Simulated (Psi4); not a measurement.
**OCS (carbonyl sulfide): wB97X/def2-TZVP**

Aim: the vertical ionisation energy of OCS (carbonyl sulfide) at wB97X/def2-TZVP, from 2 runs. 

The results are computed with Psi4 1.11.

4 further runs of the same task are left out: 1 that didn't finish, 3 set aside as unsound or not needed.

**Measured values to compare with.**

NIST CCCBDB quotes, for the gas: dipole moment 0.71 D.

How close the calculation comes is told below.

## Step 1: The system as given

OCS has 3 atoms, charge 0, and is taken as a singlet. SMILES: `O=C=S`. The shape is that of a PBE0-D4/def2-TZVP optimisation.

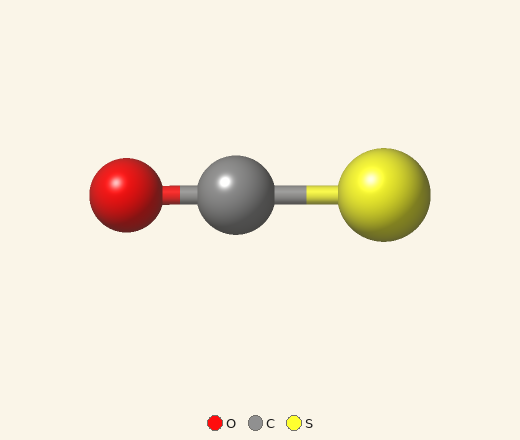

Viewed from a chosen angle; oxygen red, carbon grey, sulfur yellow.

## Step 2: Energy and forces at wB97X/def2-TZVP

Input file input.inp:

```
memory 2200 MB

molecule {
  O      0.921990     0.684410     0.582150
  C      0.096740     0.071800     0.061080
  S     -1.018720    -0.756210    -0.643230
  symmetry c1
}

set globals {
  puream               true
  e_convergence        1e-09
  d_convergence        1e-08
  scf_type             pk
  dft_radial_points    99
  dft_spherical_points 590
}

e, wfn = gradient('wb97x/def2-TZVP', return_wfn=True)
oeprop(wfn, 'QUADRUPOLE', 'MAYER_INDICES', 'LOWDIN_CHARGES')
```

Command:

```sh
psi4 input.inp input.out -n 1
```

input.out, shortened:

```text
[...]
  Running in c1 symmetry.
[...]
  Nuclear repulsion =   79.654995893813847
[...]
  Multiplicity = 1
[...]
  Nalpha       = 15
  Nbeta        = 15
[...]
    Number of basis functions: 99
[...]
   @RKS iter   1:  -511.48081992592284   -4.56926e-01   5.37997e-03 ADIIS/DIIS
[...]
   @RKS iter  11:  -511.56304550856970   -6.42331e-12   3.04907e-09 DIIS
[...]
    Orbital Energies [Eh]
    ---------------------
    Doubly Occupied:
       1A    -88.870019     2A    -19.283482     3A    -10.427779
       4A     -8.059798     5A     -6.021883     6A     -6.014975
       7A     -6.014975     8A     -1.276589     9A     -0.954524
      10A     -0.670309    11A     -0.600351    12A     -0.600351
      13A     -0.581526    14A     -0.402428    15A     -0.402428
[...]
  @RKS Final Energy:  -511.56304550856970
   => Energetics <=
    Nuclear Repulsion Energy =             79.6549958938138474
    One-Electron Energy =                -862.0370554750455767
    Two-Electron Energy =                 300.3758282239348887
    DFT Exchange-Correlation Energy =     -29.5568141512728957
    Empirical Dispersion Energy =           0.0000000000000000
    VV10 Nonlocal Energy =                  0.0000000000000000
    Total Energy =                       -511.5630455085697008
[...]
  -Total Gradient:
     Atom            X                  Y                   Z
    ------   -----------------  -----------------  -----------------
       1        0.000001231857    -0.000000366625     0.005603413950
       2       -0.000002153562     0.000000640942    -0.005038745771
       3        0.000000921627    -0.000000274293    -0.000669338002
[...]
 Multipole Moments:
 ------------------------------------------------------------------------------------
     Multipole            Electronic (a.u.)      Nuclear  (a.u.)        Total (a.u.)
 ------------------------------------------------------------------------------------
 L = 1.  Multiply by 2.5417464519 to convert [e a0] to [Debye]
 Dipole X            :         -0.0000019            0.0000003           -0.0000016
 Dipole Y            :          0.0000006           -0.0000001            0.0000005
 Dipole Z            :         -0.2210879           -0.0192484           -0.2403364
 Magnitude           :                                                    0.2403364
 L = 2.  Multiply by 1.3450342976 to convert [e a0^2] to [Debye ang]
 Quadrupole XX       :        -17.2442735            0.0000000          -17.2442735
 Quadrupole XY       :          0.0000000           -0.0000000           -0.0000000
[...]
```

Wall time 23 s (1 thread of AMD EPYC 7B13 (Zen 3), shared host); peak memory 0.89 GiB.

## Step 3: The doublet cation: a single-point energy at U-wB97X/def2-TZVP

Input file cos.xyz:

```xyz
3
COS
O      0.921990     0.684410     0.582150
C      0.096740     0.071800     0.061080
S     -1.018720    -0.756210    -0.643230
```

Input file job.py:

```python
import psi4

psi4.set_memory(2200000000)
psi4.set_num_threads(1)
psi4.set_output_file('run.log', False)

with open('cos.xyz') as f:
    atoms = ''.join(f.readlines()[2:])
molecule = psi4.geometry('1 2\n' + atoms + 'symmetry c1\nno_reorient\nno_com')

psi4.set_options({
    'basis': 'def2-TZVP',
    'reference': 'uks',
    'puream': True,
    'e_convergence': 1e-09,
    'd_convergence': 1e-08,
    'scf_type': 'pk',
    'dft_radial_points': 99,
    'dft_spherical_points': 590,
    'maxiter': 100,
})

e, wfn = psi4.energy("wb97x", molecule=molecule, return_wfn=True)
psi4.oeprop(wfn, "QUADRUPOLE", "WIBERG_LOWDIN_INDICES", "DIPOLE")
print('E =', round(e, 9))
for k, v in sorted(psi4.core.scalar_variables().items()):
    print(f'{k:45s} {v:18.10f}')
```

Command:

```sh
python job.py
```

run.log, shortened:

```text
[...]
  Running in c1 symmetry.
[...]
  Nuclear repulsion =   79.654995893813862
[...]
  Multiplicity = 2
[...]
  Nalpha       = 15
  Nbeta        = 14
[...]
    Number of basis functions: 99
[...]
   @UKS iter   1:  -511.06448315560715   -4.05894e-02   4.70765e-03 ADIIS/DIIS
[...]
   @UKS iter  16:  -511.14981612385850   -5.51381e-12   4.82370e-09 DIIS
[...]
   @S^2 Observed:                7.672349990E-01
[...]
  @UKS Final Energy:  -511.14981612385850
   => Energetics <=
    Nuclear Repulsion Energy =             79.6549958938138616
    One-Electron Energy =                -852.5366087223872000
    Two-Electron Energy =                 291.1181616171614337
    DFT Exchange-Correlation Energy =     -29.3863649124465951
    Empirical Dispersion Energy =           0.0000000000000000
    VV10 Nonlocal Energy =                  0.0000000000000000
    Total Energy =                       -511.1498161238584999
[...]
 Multipole Moments:
 ------------------------------------------------------------------------------------
     Multipole            Electronic (a.u.)      Nuclear  (a.u.)        Total (a.u.)
 ------------------------------------------------------------------------------------
 L = 1.  Multiply by 2.5417464519 to convert [e a0] to [Debye]
 Dipole X            :         14.7552248          -15.7662874           -1.0110626
 Dipole Y            :         10.9530662          -11.7036030           -0.7505368
 Dipole Z            :          9.3166800           -9.9550772           -0.6383972
 Magnitude           :                                                    1.4117734
 L = 2.  Multiply by 1.3450342976 to convert [e a0^2] to [Debye ang]
 Quadrupole XX       :        -95.4188952           83.7819063          -11.6369888
 Quadrupole XY       :        -60.3968473           62.1925545            1.7957072
[...]
```

On the terminal:

```text
E = -511.149816124
CURRENT ENERGY                                   -511.1498161239
CURRENT REFERENCE ENERGY                         -511.1498161239
DD SOLVATION ENERGY                                 0.0000000000
DFT FUNCTIONAL TOTAL ENERGY                      -511.1498161239
DFT TOTAL ENERGY                                 -511.1498161239
DFT VV10 ENERGY                                     0.0000000000
DFT XC ENERGY                                     -29.3863649124
GRID ELECTRONS ALPHA                               14.9999999968
GRID ELECTRONS BETA                                13.9999999977
GRID ELECTRONS TOTAL                               28.9999999946
NUCLEAR REPULSION ENERGY                           79.6549958938
ONE-ELECTRON ENERGY                              -852.5366087224
PCM POLARIZATION ENERGY                             0.0000000000
PE ENERGY                                           0.0000000000
SCF ITERATION ENERGY                             -511.1498161239
SCF ITERATIONS                                     16.0000000000
SCF TOTAL ENERGY                                 -511.1498161239
TWO-ELECTRON ENERGY                               291.1181616172
XC GRID RADIAL POINTS                              99.0000000000
XC GRID SPHERICAL POINTS                          590.0000000000
XC GRID TOTAL POINTS                           165484.0000000000
```

Run time: 22 s. Hardware: 1 thread of AMD EPYC 7B13 (Zen 3), shared host; peak memory 0.89 GiB.

## Step 4: Summary of results

At wB97X/def2-TZVP:

```
                                          quantity          value
                         singlet OCS: total energy  -511.56305 Eh
                        singlet OCS: dipole moment         0.61 D
                          singlet OCS: HOMO energy      -10.95 eV
                          singlet OCS: LUMO energy        1.42 eV
                        singlet OCS: HOMO–LUMO gap       12.37 eV
             singlet OCS: largest force on an atom     0.288 eV/Å
                      doublet cation: total energy  -511.14982 Eh
doublet cation: HOMO energy (highest over α and β)      -18.86 eV
 doublet cation: LUMO energy (lowest over α and β)      -11.57 eV
                              doublet cation: ⟨S²⟩          0.767
vertical ionisation energy (to the doublet cation)      11.245 eV
```

In words: The vertical ionisation energy comes to 11.24 eV (259 kcal/mol). The largest force (singlet OCS) is 0.29 eV/Å: the shape isn't a stationary point for this species at this level. −ε(HOMO) before ionisation, 10.95 eV, is 0.29 eV below this ionisation energy. At wB97X/def2-TZVP: The measured dipole moment is 0.71 D (NIST CCCBDB); the computed value is 0.10 D (14 %) too low.
